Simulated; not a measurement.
# A sum rule for SiC

Moissanite (SiC) in the hexagonal space group P6₃mc, with a = 3.076 Å and c = 5.048 Å. The run used PBE, from independent transitions between the bands, on a mesh of 12 × 12 × 7 k-points, with Gaussian lines of 0.25 eV full width. The field points along the optic axis.

All transitions between bands add to the electrons' share of the dielectric constant, ε∞, each weighted by the inverse of its energy.

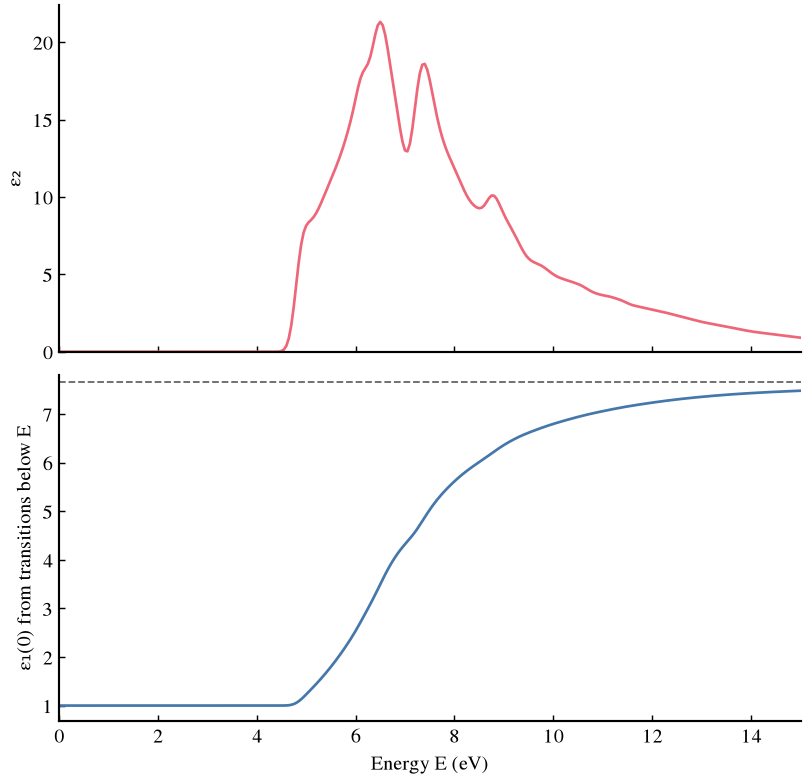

The lower curve adds up the transitions by ε₁(0) = 1 + (2/π) ∫ ε₂(E)/E dE, from zero to the energy on the axis. The dashed line marks where the run's own curve of ε₁ starts, 7.67. Half of what exceeds 1 is reached at 7.0 eV; transitions above 10 eV add 0.87. The integral ends at 7.48, so a small part comes from transitions beyond the plot. Weighted with E instead of 1/E, the same integral counts electrons: up to 15 eV it comes to 5.7 electrons for each SiC.

Without local fields ε∞ as a rule comes out larger than with them. Excitons are missing, so measured absorption is stronger near its onset. Since PBE tends to underestimate gaps, a measured ε∞ is probably lower. SiC occurs in many stackings of the same layers; this is one of them.

Values given without a source come from calculations.

Cost of the run (SCF and optical response, PBE, SiC, 4 atoms, k-mesh 8×8×5, cutoff 420 eV, dense mesh 12×12×7): 12 s of wall time on 4 threads of Arm Neoverse V2, shared host.
